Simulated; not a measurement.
# BrNO: one species, many methods, part 2 of 2

Gaussian basis; functionals in def2-TZVPP, the program's frozen cores in correlated methods.

## 16. ωB97X-V (range-separated)

Input file in.yaml:

```yaml
crystal:
  periodic: [false, false, false]
  atoms:
    - {symbol: O, position_ang: [0.942060, -0.646173, 0.448748]}
    - {symbol: N, position_ang: [-0.044642, -0.636516, -0.092775]}
    - {symbol: Br, position_ang: [-0.897418, 1.282689, -0.355972]}
basis:
  gaussian: {orbitals: def2-TZVPP}
hamiltonian: {xc: {name: wB97X-V}}
output: {orbitals: {seedname: orbitals}}
```

Run with:

```console
$ dft run in.yaml --threads 4 --pin off --events-out ev --progress --plain --max-ram 10444MiB
```

The program printed, cut to the lines that bear on the results:

```text
Functional definition: wB97X-V
  name "wB97X-V"
  cite "Mardirossian & Head-Gordon, Phys. Chem. Chem. Phys. 16, 9904 (2014) doi:10.1039/C3CP54374A"
  cite "Becke, J. Chem. Phys. 107, 8554 (1997) doi:10.1063/1.475007"
  cite "Vydrov & Van Voorhis, J. Chem. Phys. 133, 244103 (2010) doi:10.1063/1.3521275"
[...]
      + integral(e_c_pw_opposite_spin*poly(b97_u_opposite, cos0, cos1)) + vv10(b, c)
719 factors; their error is unknown
107 factors; integrals over basis functions are off by at most 8.0e-5 eV
[...]
mean field -73574.68370875 eV, -2703.8197555848 hartree, gradient 3.2e-5 eV, S^2 0.000000; 0 other end points of the search recorded, 0 dependent functions left out
reference -73574.68370763 eV, -2703.8197555437 hartree; 25, 25 occupied and 85, 85 virtual orbitals, 719 factors
Total energy: -73574.68370763 eV, -2703.8197555437 hartree
```

It took 1.6 s on 4 threads of Arm Neoverse V1, shared host.

With the free atoms at this level, -73566.757 eV in sum, the atomisation energy is 764.8 kJ/mol. HOMO -10.30 eV, LUMO -1.23 eV.

## 17. ωB97M-V (range-separated)

in.yaml, as its differences from that of step 16:

```diff
@@ -8,3 +8,3 @@
   gaussian: {orbitals: def2-TZVPP}
-hamiltonian: {xc: {name: wB97X-V}}
-output: {orbitals: {seedname: orbitals}}
+hamiltonian: {xc: {name: wB97M-V}}
+output: {forces: true, orbitals: {seedname: orbitals}}
```

Same command.

The program printed, cut to the lines that bear on the results:

```text
Functional definition: wB97M-V
  name "wB97M-V"
  cite "Mardirossian & Head-Gordon, J. Chem. Phys. 144, 214110 (2016) doi:10.1063/1.4952647"
  cite "Becke, J. Chem. Phys. 107, 8554 (1997) doi:10.1063/1.475007"
  cite "Vydrov & Van Voorhis, J. Chem. Phys. 133, 244103 (2010) doi:10.1063/1.3521275"
  # Of w^i u^j: cxij and so on, Table III.
[...]
  gx(w, u) = 1 - cx + cx01*u + cx10*w
  gss(w, u) = css00 + css04*u^4 + css10*w + css20*w^2 + css43*w^4*u^3
  gos(w, u) = cos00 + cos10*w + (cos20 + cos21*u)*w^2 + (cos60 + cos61*u)*w^6
[...]
      + integral(e_c_pw_mod_opposite_spin*gos(b97_w_opposite, b97_u_opposite)) + vv10(b, c)
714 factors; their error is unknown
107 factors; integrals over basis functions are off by at most 8.0e-5 eV
[...]
mean field -73577.61245725 eV, -2703.9273851070 hartree, gradient 6.0e-5 eV, S^2 0.000000; 0 other end points of the search recorded, 0 dependent functions left out
[...]
reference -73577.61248431 eV, -2703.9273861013 hartree; 25, 25 occupied and 85, 85 virtual orbitals, 714 factors
Total energy: -73577.61248431 eV, -2703.9273861013 hartree
Atom 0 at     0.942060    -0.646173     0.448748 Å, force     0.045610     0.131561     0.039182 eV/Å
Atom 1 at    -0.044642    -0.636516    -0.092775 Å, force    -0.130990    -0.092139    -0.081904 eV/Å
Atom 2 at    -0.897418     1.282689    -0.355972 Å, force     0.085379    -0.039421     0.042722 eV/Å
Dipole moment:     0.238592    -0.343713     0.094352 e Å
```

Run time: 2.3 s. Hardware: 4 threads of Arm Neoverse V1, shared host.

Atomisation energy: 760.8 kJ/mol (free atoms -73569.727 eV, run apart). HOMO -10.20 eV, LUMO -1.22 eV.

## 18. B2PLYP (double hybrid)

in.yaml, as its differences from that of step 17:

```diff
@@ -8,3 +8,2 @@
   gaussian: {orbitals: def2-TZVPP}
-hamiltonian: {xc: {name: wB97M-V}}
-output: {forces: true, orbitals: {seedname: orbitals}}
+hamiltonian: {xc: {name: B2PLYP}}
```

The command is unchanged.

The program printed, cut to the lines that bear on the results:

```text
Functional definition: B2PLYP
  name "B2PLYP"
  cite "Grimme, J. Chem. Phys. 124, 034108 (2006) doi:10.1063/1.2148954"
  cite "Becke, Phys. Rev. A 38, 3098 (1988) doi:10.1103/PhysRevA.38.3098"
  cite "Lee, Yang & Parr, Phys. Rev. B 37, 785 (1988) doi:10.1103/PhysRevB.37.785"
[...]
731 factors; integrals over basis functions are off by at most 1.0e-3 eV
[...]
mean field -73563.35320170 eV, -2703.4033671309 hartree, gradient 4.5e-6 eV, S^2 0.000000; 0 other end points of the search recorded, 0 dependent functions left out
11 core orbitals not correlated: weight in the atoms' cores, before any rotation towards them, 1.000 or more for the frozen orbitals, at most 0.000 for the correlated occupied ones
reference -73563.35331737 eV, -2703.4033713817 hartree; 14, 14 occupied and 85, 85 virtual orbitals, 731 factors
second order -24.12394727 eV of doubles, -0.00000000 eV of singles
Total energy: -73569.86678314 eV, -2703.6427368335 hartree
```

Run time: 1.3 s. Hardware: 4 threads of Arm Neoverse V1, shared host.

With the free atoms at this level, -73561.902 eV in sum, the atomisation energy is 768.5 kJ/mol.

## 19. PBE-QIDH (double hybrid)

in.yaml, as its differences from that of step 18:

```diff
@@ -8,2 +8,2 @@
   gaussian: {orbitals: def2-TZVPP}
-hamiltonian: {xc: {name: B2PLYP}}
+hamiltonian: {xc: {name: PBE-QIDH}}
```

Same command.

The program printed, cut to the lines that bear on the results:

```text
Functional definition: PBE-QIDH
  name "PBE-QIDH"
  cite "Brémond, Sancho-García, Pérez-Jiménez & Adamo, J. Chem. Phys. 141, 031101 (2014) doi:10.1063/1.4890314"
  cite "Perdew, Burke & Ernzerhof, Phys. Rev. Lett. 77, 3865 (1996) doi:10.1103/PhysRevLett.77.3865"
[...]
731 factors; integrals over basis functions are off by at most 1.0e-3 eV
[...]
mean field -73553.96193062 eV, -2703.0582442841 hartree, gradient 3.3e-6 eV, S^2 0.000000; 0 other end points of the search recorded, 0 dependent functions left out; unrestricted orbitals would lower it
11 core orbitals not correlated: weight in the atoms' cores, before any rotation towards them, 1.000 or more for the frozen orbitals, at most 0.000 for the correlated occupied ones
reference -73553.96193813 eV, -2703.0582445601 hartree; 14, 14 occupied and 85, 85 virtual orbitals, 731 factors
second order -22.16830389 eV of doubles, -0.00000000 eV of singles
Total energy: -73561.35137276 eV, -2703.3298012740 hartree
```

Wall time 1.1 s (4 threads of Arm Neoverse V1, shared host).

Atomisation energy: 723.4 kJ/mol (free atoms -73553.854 eV, run apart).

## 20. Frontier levels by functional

Dipoles come from the runs that computed forces. Levels are read from the orbital files that the runs wrote:

| functional | HOMO (eV) | LUMO (eV) | gap (eV) | dipole (D) |
| --- | --- | --- | --- | --- |
| LDA (SPW92) | -7.10 | -5.04 | 2.06 |  |
| PBE-D4 | -6.91 | -4.78 | 2.13 | 1.74 |
| revPBE-D4 | -6.84 | -4.69 | 2.15 |  |
| BLYP-D4 | -6.77 | -4.67 | 2.11 |  |
| r2SCAN-D4 | -7.21 | -4.75 | 2.46 | 1.88 |
| B97M-V | -7.24 | -4.58 | 2.67 |  |
| PBE0-D4 | -8.15 | -3.70 | 4.45 |  |
| B3LYP-D4 | -7.93 | -3.98 | 3.94 | 1.81 |
| r2SCANh-D4 | -7.67 | -4.33 | 3.34 |  |
| r2SCAN0-D4 | -8.35 | -3.66 | 4.69 |  |
| HSE06-D4 | -7.75 | -4.09 | 3.66 |  |
| BHLYP-D4 | -9.26 | -2.37 | 6.89 |  |
| CAM-B3LYP-D4 | -9.41 | -2.46 | 6.95 |  |
| LC-ωPBE | -10.59 | -1.17 | 9.43 |  |
| ωB97X-V | -10.30 | -1.23 | 9.07 |  |
| ωB97M-V | -10.20 | -1.22 | 8.98 | 2.06 |

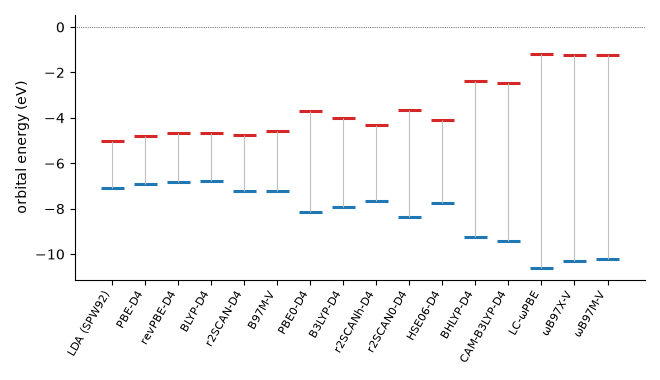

Highest occupied (blue) and lowest empty (red) level by functional.

## 21. CCSD(T) in def2-SVP

in.yaml, as its differences from that of step 19:

```diff
@@ -7,3 +7,3 @@
 basis:
-  gaussian: {orbitals: def2-TZVPP}
-hamiltonian: {xc: {name: PBE-QIDH}}
+  gaussian: {orbitals: def2-SVP}
+correlation: {method: ccsd_t}
```

Launched as before.

The program printed, cut to the lines that bear on the results:

```text
Functional definition: HF
  name "HF"
  cite "Fock, Z. Phys. 61, 126 (1930) doi:10.1007/BF01340294"
  parent pbe
[...]
575 factors; integrals over basis functions are off by at most 1.3e-3 eV
[...]
mean field -73503.27121518 eV, -2701.1953948513 hartree, gradient 2.5e-6 eV, S^2 0.000000; 0 other end points of the search recorded, 0 dependent functions left out; unrestricted orbitals would lower it
11 core orbitals not correlated: weight in the atoms' cores, before any rotation towards them, 1.000 or more for the frozen orbitals, at most 0.000 for the correlated occupied ones
reference -73503.27121518 eV, -2701.1953948513 hartree; 14, 14 occupied and 35, 35 virtual orbitals, 575 factors
second order -16.12005969 eV of doubles, -0.00000000 eV of singles
cycle   1  -15.43389001 eV  change    6.9e-1 eV  update   1.3e-1
[...]
cycle  12  -16.10605019 eV  change   -2.1e-5 eV  update   1.5e-5
perturbative correction -0.64881659 eV, -0.0238435700 hartree
Total energy: -73520.02608196 eV, -2701.8111248486 hartree
```

Run time: 0.65 s. Hardware: 4 threads of Arm Neoverse V1, shared host.

## 22. CCSD(T) in def2-TZVPP

in.yaml, as its differences from that of step 21:

```diff
@@ -7,3 +7,4 @@
 basis:
-  gaussian: {orbitals: def2-SVP}
+  gaussian: {orbitals: def2-TZVPP}
 correlation: {method: ccsd_t}
+output: {orbitals: {seedname: orbitals}}
```

The command is unchanged.

The program printed, cut to the lines that bear on the results:

```text
Functional definition: HF
  name "HF"
  cite "Fock, Z. Phys. 61, 126 (1930) doi:10.1007/BF01340294"
  parent pbe
[...]
731 factors; integrals over basis functions are off by at most 1.0e-3 eV
[...]
mean field -73516.38295914 eV, -2701.6772425542 hartree, gradient 3.0e-6 eV, S^2 0.000000; 0 other end points of the search recorded, 0 dependent functions left out; unrestricted orbitals would lower it
11 core orbitals not correlated: weight in the atoms' cores, before any rotation towards them, 1.000 or more for the frozen orbitals, at most 0.000 for the correlated occupied ones
reference -73516.38295914 eV, -2701.6772425542 hartree; 14, 14 occupied and 85, 85 virtual orbitals, 731 factors
second order -19.50558447 eV of doubles, -0.00000000 eV of singles
cycle   1  -18.60730047 eV  change    9.0e-1 eV  update   1.3e-1
[...]
cycle  13  -19.40616297 eV  change    8.7e-7 eV  update   8.2e-6
perturbative correction -0.99461236 eV, -0.0365513302 hartree
Total energy: -73536.78373447 eV, -2702.4269572195 hartree
```

Run time: 2.9 s. Hardware: 4 threads of Arm Neoverse V1, shared host; peak memory 0.36 GiB.

## 23. CCSD(T) in def2-QZVPP

in.yaml, as its differences from that of step 22:

```diff
@@ -7,4 +7,3 @@
 basis:
-  gaussian: {orbitals: def2-TZVPP}
+  gaussian: {orbitals: "def2-QZVPP.json"}
 correlation: {method: ccsd_t}
-output: {orbitals: {seedname: orbitals}}
```

The command is unchanged.

The program printed, cut to the lines that bear on the results:

```text
Functional definition: HF
  name "HF"
  cite "Fock, Z. Phys. 61, 126 (1930) doi:10.1007/BF01340294"
  parent pbe
[...]
1329 factors; integrals over basis functions are off by at most 1.1e-3 eV
[...]
mean field -73517.88487915 eV, -2701.7324370967 hartree, gradient 3.0e-6 eV, S^2 0.000000; 0 other end points of the search recorded, 0 dependent functions left out; unrestricted orbitals would lower it
11 core orbitals not correlated: weight in the atoms' cores, before any rotation towards them, 1.000 or more for the frozen orbitals, at most 0.000 for the correlated occupied ones
reference -73517.88487915 eV, -2701.7324370967 hartree; 14, 14 occupied and 178, 178 virtual orbitals, 1329 factors
second order -29.00980934 eV of doubles, -0.00000000 eV of singles
cycle   1  -27.25594629 eV  change     1.8e0 eV  update   1.4e-1
[...]
cycle  13  -28.15514360 eV  change    6.1e-6 eV  update   1.1e-5
perturbative correction -1.18059364 eV, -0.0433860161 hartree
Total energy: -73547.22061640 eV, -2702.8105055560 hartree
```

Run time: 24 s. Hardware: 4 threads of Arm Neoverse V1, shared host; peak memory 1.8 GiB.

Energy pieces by basis (eV):

| basis | HF | MP2 correlation | CCSD correlation | (T) | total |
| --- | --- | --- | --- | --- | --- |
| def2-SVP | -73503.2712 | -16.1201 | -16.1061 | -0.6488 | -73520.0261 |
| def2-TZVPP | -73516.3830 | -19.5056 | -19.4062 | -0.9946 | -73536.7837 |
| def2-QZVPP | -73517.8849 | -29.0098 | -28.1551 | -1.1806 | -73547.2206 |

The report of the def2-TZVPP run gives T1 = 0.0175.

## 24. The basis-set limit

This step is arithmetic on the last runs, with X = 3 and 4: exp(−7.88√X) for Hartree-Fock, X^−2.97 for correlation.

| level | energy at the limit (eV) |
| --- | --- |
| HF | -73518.0918 |
| MP2 | -73554.1417 |
| CCSD | -73552.7276 |
| CCSD(T) | -73554.0460 |

This is no true limit for total energies: MP2 correlation changes by a factor of 1.49 from triple to quadruple zeta (about 1.07 in light molecules), because outer-core shells are correlated in sets not made for them. Much of that cancels between molecule and atoms or ions.

## 25. RPA on PBE orbitals

in.yaml, as its differences from that of step 23:

```diff
@@ -7,3 +7,4 @@
 basis:
-  gaussian: {orbitals: "def2-QZVPP.json"}
-correlation: {method: ccsd_t}
+  gaussian: {orbitals: def2-TZVPP}
+hamiltonian: {xc: pbe}
+correlation: {method: rpa}
```

Same command.

The program printed, cut to the lines that bear on the results:

```text
Functional definition: PBE
  name "PBE"
  cite "Perdew, Burke & Ernzerhof, Phys. Rev. Lett. 77, 3865 (1996) doi:10.1103/PhysRevLett.77.3865"
  parent pbe
[...]
731 factors; integrals over basis functions are off by at most 1.0e-3 eV
[...]
mean field -73568.91672368 eV, -2703.6078227924 hartree, gradient 3.6e-6 eV, S^2 0.000000; 0 other end points of the search recorded, 0 dependent functions left out
11 core orbitals not correlated: weight in the atoms' cores, before any rotation towards them, 1.000 or more for the frozen orbitals, at most 0.000 for the correlated occupied ones
reference -73514.95785018 eV, -2701.6248707660 hartree; 14, 14 occupied and 85, 85 virtual orbitals, 731 factors
Total energy: -73544.15884931 eV, -2702.6979876908 hartree
```

Run time: 0.95 s. Hardware: 4 threads of Arm Neoverse V1, shared host.

RPA correlation: -29.201 eV.

## 26. Atomisation energies

Free atoms (1 O, 1 N, 1 Br) were run apart at each level; the atomisation energy is their sum less the molecule, without zero-point or spin-orbit terms.

The reference takes the additive limit for molecule and atoms alike (MP2 limit plus CCSD(T) minus MP2 in triple zeta): -73555.0369 eV for the molecule.

Differences are taken before rounding.

| method | rung | atoms, summed (eV) | atomisation energy (kJ/mol) | from CCSD(T)/CBS (kJ/mol) | time |
| --- | --- | --- | --- | --- | --- |
| LDA (SPW92) | LDA | -73448.656 | 1079.9 | +313.3 | 0.35 s |
| PBE-D4 | GGA | -73559.521 | 911.2 | +144.6 | 1.1 s |
| revPBE-D4 | GGA | -73567.320 | 863.3 | +96.6 | 0.45 s |
| BLYP-D4 | GGA | -73574.512 | 870.9 | +104.3 | 0.5 s |
| r2SCAN-D4 | meta-GGA | -73572.302 | 801.7 | +35.0 | 1.4 s |
| B97M-V | meta-GGA | -73561.001 | 786.8 | +20.1 | 1.7 s |
| PBE0-D4 | hybrid | -73562.563 | 780.1 | +13.5 | 0.6 s |
| B3LYP-D4 | hybrid | -73575.267 | 786.4 | +19.7 | 0.75 s |
| r2SCANh-D4 | hybrid | -73572.293 | 758.8 | -7.9 | 1.2 s |
| r2SCAN0-D4 | hybrid | -73572.294 | 697.1 | -69.5 | 1.3 s |
| HSE06-D4 | hybrid | -73562.512 | 783.4 | +16.8 | 0.7 s |
| BHLYP-D4 | hybrid | -73573.493 | 631.9 | -134.7 | 0.65 s |
| CAM-B3LYP-D4 | range-separated | -73576.725 | 758.6 | -8.0 | 0.8 s |
| LC-ωPBE | range-separated | -73562.570 | 739.1 | -27.5 | 0.7 s |
| ωB97X-V | range-separated | -73566.757 | 764.8 | -1.8 | 1.6 s |
| ωB97M-V | range-separated | -73569.727 | 760.8 | -5.8 | 2.3 s |
| B2PLYP | double hybrid | -73561.902 | 768.5 | +1.8 | 1.3 s |
| PBE-QIDH | double hybrid | -73553.854 | 723.4 | -43.2 | 1.1 s |
| RPA@PBE | RPA | -73537.047 | 686.2 | -80.4 | 0.95 s |
| HF/def2-TZVPP | wavefunction | -73514.729 | 159.6 | -607.1 |  |
| MP2/def2-TZVPP | wavefunction | -73527.838 | 776.7 | +10.1 |  |
| CCSD/def2-TZVPP | wavefunction | -73529.041 | 651.1 | -115.6 |  |
| CCSD(T)/def2-SVP | wavefunction | -73513.130 | 665.3 | -101.3 | 0.65 s |
| CCSD(T)/def2-TZVPP | wavefunction | -73529.365 | 715.8 | -50.8 | 2.9 s |
| MP2/CBS | wavefunction | -73545.565 | 827.6 | +61.0 |  |
| CCSD(T)/CBS | wavefunction | -73547.091 | 766.6 | 0 | 26 s |

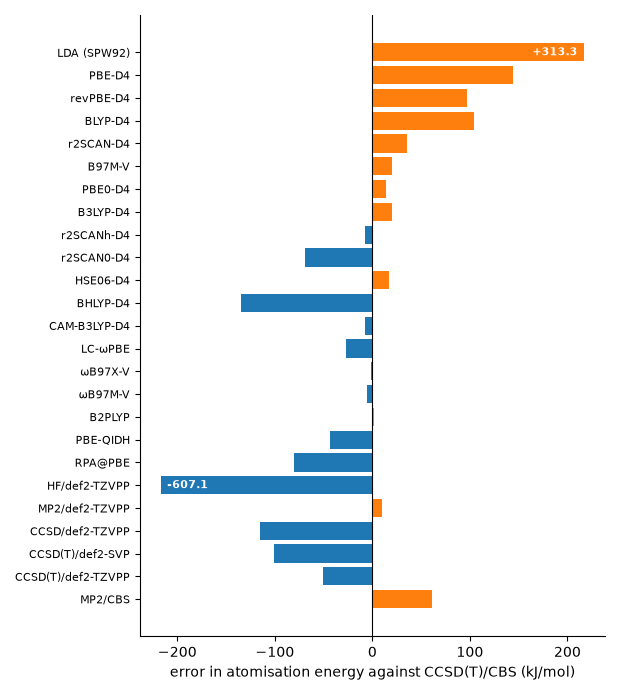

Deviations from CCSD(T)/CBS, method by method. Bars with a number in them are cut short.

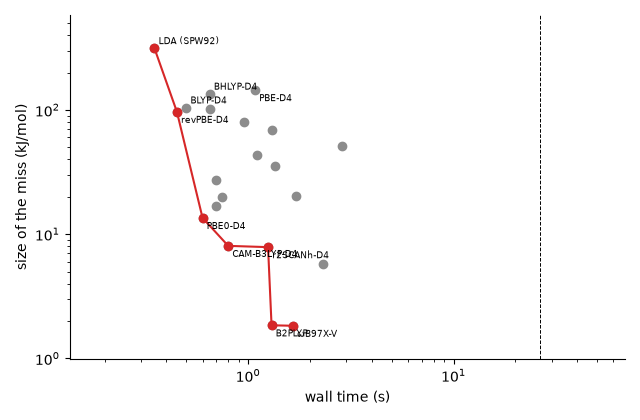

Miss against cost. The red line joins the levels, quicker than the yardstick, that no quicker level beats, and the dashed line is the time of CCSD(T)/CBS. Only those levels and the largest misses are named. Times are from a shared host.

LDA (SPW92), LC-ωPBE, B2PLYP, PBE-QIDH carry no dispersion term (for B3LYP, D4 adds 7.6 kJ/mol).

Times are those of the molecule's run; HF, MP2 and CCSD come out of the CCSD(T) runs, and the limit's time is the sum of the runs that it needs.

## 27. From atomisation energies to enthalpies of formation

The vibrations of an earlier PBE0-D4 run give H(298) − E = 28.4 kJ/mol for the molecule; each atom carries 5/2 RT. With the gaseous atoms' enthalpies of formation (O 249.229, N 472.435, Br 111.852 kJ/mol, Active Thermochemical Tables 1.112), ΔfH = Σ atoms − (atomisation energy − 9.8 kJ/mol). Measured: 82.2 kJ/mol (298.15 K; CRC Handbook of Chemistry and Physics).

| method | ΔfH(298) (kJ/mol) | from the measured (kJ/mol) |
| --- | --- | --- |
| LDA (SPW92) | -236.6 | -318.8 |
| PBE-D4 | -67.9 | -150.1 |
| revPBE-D4 | -20.0 | -102.2 |
| BLYP-D4 | -27.6 | -109.8 |
| r2SCAN-D4 | +41.6 | -40.6 |
| B97M-V | +56.5 | -25.7 |
| PBE0-D4 | +63.2 | -19.0 |
| B3LYP-D4 | +56.9 | -25.3 |
| r2SCANh-D4 | +84.5 | +2.3 |
| r2SCAN0-D4 | +146.2 | +64.0 |
| HSE06-D4 | +59.9 | -22.3 |
| BHLYP-D4 | +211.4 | +129.2 |
| CAM-B3LYP-D4 | +84.7 | +2.5 |
| ωB97X-V | +78.5 | -3.7 |
| ωB97M-V | +82.5 | +0.3 |
| B2PLYP | +74.8 | -7.4 |
| PBE-QIDH | +119.9 | +37.7 |
| LC-ωPBE | +104.2 | +22.0 |
| RPA@PBE | +157.1 | +74.9 |
| HF/def2-TZVPP | +683.7 | +601.5 |
| MP2/def2-TZVPP | +66.6 | -15.6 |
| CCSD/def2-TZVPP | +192.2 | +110.0 |
| CCSD(T)/def2-SVP | +178.0 | +95.8 |
| CCSD(T)/def2-TZVPP | +127.5 | +45.3 |
| MP2/CBS | +15.7 | -66.5 |
| CCSD(T)/CBS | +76.7 | -5.5 |

## 28. Outcome

```
                               quantity                                     value
        atomisation energy, CCSD(T)/CBS                              766.6 kJ/mol
  functionals within 7.7 kJ/mol (1.0 %)                  ωB97X-V, ωB97M-V, B2PLYP
                    farthest beyond LDA                    PBE-D4 (+144.6 kJ/mol)
                mean size of error, GGA                              115.2 kJ/mol
           mean size of error, meta-GGA                               27.6 kJ/mol
             mean size of error, hybrid                               43.7 kJ/mol
    mean size of error, range-separated                               10.8 kJ/mol
      mean size of error, double hybrid                               22.5 kJ/mol
              gap, smallest and largest  2.06 eV (LDA (SPW92)), 9.43 eV (LC-ωPBE)
                          T1 diagnostic                                    0.0175
triples share of the correlation energy                                     4.9 %
```

**Reading.** The LDA atomisation energy is off by 313.3 kJ/mol (41 %): it overbinds. PBE-D4 misses by +144.6 kJ/mol, or 72.3 kJ/mol for each of 2 bonds. By mean error the best rung here is range-separated (10.8 kJ/mol) and the worst beyond LDA is GGA (115.2 kJ/mol). RPA and LDA stand outside this count. Double hybrids and RPA carry the basis error of their correlation part. Misses under about 7.7 kJ/mol are within the doubt on the reference itself, which lacks core-valence correlation, relativity and higher excitations, and its outer-core shells are covered unevenly. All levels share the lack of spin-orbit coupling, which for atoms this heavy lowers the true binding by per cents. Hartree-Fock recovers 21 % of the binding; the rest is correlation. CCSD(T) in def2-SVP is off by -101.3 kJ/mol, so the small basis spoils what the method gains. Orbital gaps span 2.1 to 9.4 eV; exact exchange widens them. Against the measured enthalpy of formation, CCSD(T)/CBS is off by -5.5 kJ/mol and PBE-D4 by -150.1 kJ/mol. Left out at every level are anharmonicity, which would lower the calculated values a little, and the spin-orbit lowering of the O, Br atoms, which would raise them by several kJ/mol an atom or more for Cl, Br and I; core-valence correlation, missing in the reference, would lower it. The restricted reference is unstable towards a spin-broken one. Correlated methods include outer-core shells of Br, which these sets cover unevenly.

ωB97X-V reaches 1.8 kJ/mol from the reference in 1.6 s, where CCSD(T)/CBS took 26 s; the quickest level, LDA (SPW92), takes 0.35 s and misses by 313.3 kJ/mol.
